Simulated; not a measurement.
# CH5 (doublet): trial inputs and their diagnosis at distance C1–H5 along a hydrogen transfer = 1.013 Å

2 inputs are run for CH5 (doublet) as typed; the log has to tell whether the result can be used and what must change.

Program: an electronic-structure code, Gaussian basis. Level of theory: the settings change from run to run. These are calculated values, not measurements.

### 1 The geometry

The geometry derives from fragments relaxed apart (PBE0/def2-TZVP) and kept rigid, so it is no stationary point. A hydrogen atom is moved between rigid fragments.

6 atoms, charge 0, spin multiplicity 2.

Atoms are counted from 1 here; the program's logs count them from 0.

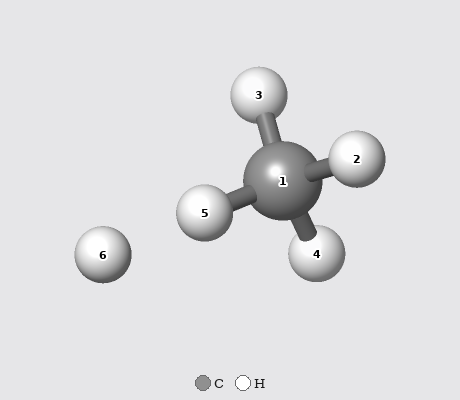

The geometry (carbon grey, hydrogen white); atoms are numbered from 1 in the order of the file.

### 2 Attempt 1

The input, in.yaml:

```yaml
crystal:
  periodic: [false, false, false]
  atoms:
    - {symbol: C, position_ang: [-0.133150, 0.000000, 0.000000]}
    - {symbol: H, position_ang: [-0.496356, 1.027301, 0.000000]}
    - {symbol: H, position_ang: [-0.496356, -0.513650, 0.889668]}
    - {symbol: H, position_ang: [-0.496356, -0.513650, -0.889669]}
    - {symbol: H, position_ang: [0.879850, 0.000000, 0.000000]}
    - {symbol: H, position_ang: [2.195850, 0.000000, 0.000000]}
basis:
  gaussian: {orbitals: 6-31G}
magnetization: {spin_polarized: false, initial_magnetization: 1}
correlation: {method: sc_nevpt2, electrons: all, active_space: {window: {electrons: 5, orbitals: 3}, states: [{multiplicity: 2, weights: [1, 0.5]}]}}
output: {forces: true}
```

The run is started by

```console
$ dft run in.yaml --threads 1 --pin off --events-out ev --progress --plain --max-ram 2393MiB
```

The log of the run:

```text
Functional definition: HF
  name "HF"
  cite "Fock, Z. Phys. 61, 126 (1930) doi:10.1007/BF01340294"
  parent pbe
  exchange = exact_x
  correlation = 0
441 factors; integrals over basis functions are off by at most 1.1e-7 eV
mean field evaluation 1: about -1105.0585 eV, gradient 1.7e1 eV
mean field evaluation 2: about -1105.0544 eV, gradient 1.7e1 eV
mean field evaluation 4: about -1106.2355 eV, gradient 1.9e0 eV
mean field evaluation 8: about -1106.2558 eV, gradient 6.4e-3 eV
mean field -1106.25576172 eV, -40.6541493963 hartree, gradient 3.8e-6 eV, S^2 0.750000; 0 other end points of the search recorded, 0 dependent functions left out
reference -1106.25576172 eV, -40.6541493963 hartree; 6, 5 occupied and 13, 14 virtual orbitals, 441 factors
state -1105.95732131 eV, -40.6431819132 hartree
state -1096.06524895 eV, -40.2796549593 hartree
state -1105.95732131 eV, -40.6431819132 hartree; corrected -1108.85110553 eV, -40.7495265220 hartree
state -1096.06524895 eV, -40.2796549593 hartree; corrected -1099.61463726 eV, -40.4100925737 hartree
WARN: 1 active orbitals are nearly empty or full. The corrections depend on them more than the energy does, and are more stable in an active space without them
the calculation of the forces begins
Error: an active orbital is full or empty, and SC-NEVPT2 has no forces then: leave it out of the active space
```

Run time: 0.27 s. Hardware: 1 thread of Intel Xeon Platinum 8259CL at 2.50GHz, shared host.

**Diagnosis.** The run stopped with an error. It says: «an active orbital is full or empty, and SC-NEVPT2 has no forces then: leave it out of the active space». Cure: drop the forces, or choose an active space whose orbitals are all partly filled.

### 3 Attempt 2

The input, in.yaml:

```yaml
crystal:
  periodic: [false, false, false]
  atoms:
    - {symbol: C, position_ang: [-0.133150, 0.000000, 0.000000]}
    - {symbol: H, position_ang: [-0.496356, 1.027301, 0.000000]}
    - {symbol: H, position_ang: [-0.496356, -0.513650, 0.889668]}
    - {symbol: H, position_ang: [-0.496356, -0.513650, -0.889669]}
    - {symbol: H, position_ang: [0.879850, 0.000000, 0.000000]}
    - {symbol: H, position_ang: [2.195850, 0.000000, 0.000000]}
basis:
  gaussian: {orbitals: 6-31G}
magnetization: {spin_polarized: false, initial_magnetization: 1}
correlation: {method: sc_nevpt2, electrons: all, active_space: {window: {electrons: 40, orbitals: 30}}}
```

The command is unchanged.

The log of the run:

```text
Functional definition: HF
  name "HF"
  cite "Fock, Z. Phys. 61, 126 (1930) doi:10.1007/BF01340294"
  parent pbe
  exchange = exact_x
  correlation = 0
287 factors; integrals over basis functions are off by at most 2.9e-4 eV
mean field evaluation 1: about -1105.0585 eV, gradient 1.7e1 eV
mean field evaluation 2: about -1105.0543 eV, gradient 1.7e1 eV
mean field evaluation 4: about -1106.2354 eV, gradient 1.9e0 eV
mean field evaluation 8: about -1106.2557 eV, gradient 6.3e-3 eV
mean field -1106.25570596 eV, -40.6541473471 hartree, gradient 3.7e-6 eV, S^2 0.750000; 0 other end points of the search recorded, 0 dependent functions left out
reference -1106.25570596 eV, -40.6541473471 hartree; 6, 5 occupied and 13, 14 virtual orbitals, 287 factors
Error: 40 electrons in 30 orbitals form no window around the highest filled level of the reference
```

Run time: 0.12 s. Hardware: 1 thread of Intel Xeon Platinum 8259CL at 2.50GHz, shared host.

What is wrong: The run stopped with an error. The active window can't be built from these electrons and orbitals. To mend it, choose counts that fit the spin, the electrons and the basis.

### 4 How the runs ended

| attempt | level | ended | cause | time |
| --- | --- | --- | --- | --- |
| 1 | NEVPT2(5,3)/6-31G | stopped by an error | an active orbital is full or empty, and SC-NEVPT2 has no forces then: leave it out of the active space | 0.27 s |
| 2 | NEVPT2(40,30)/6-31G | stopped by an error | the active window can't be built from these electrons and orbitals | 0.12 s |

2 stopped by an error.
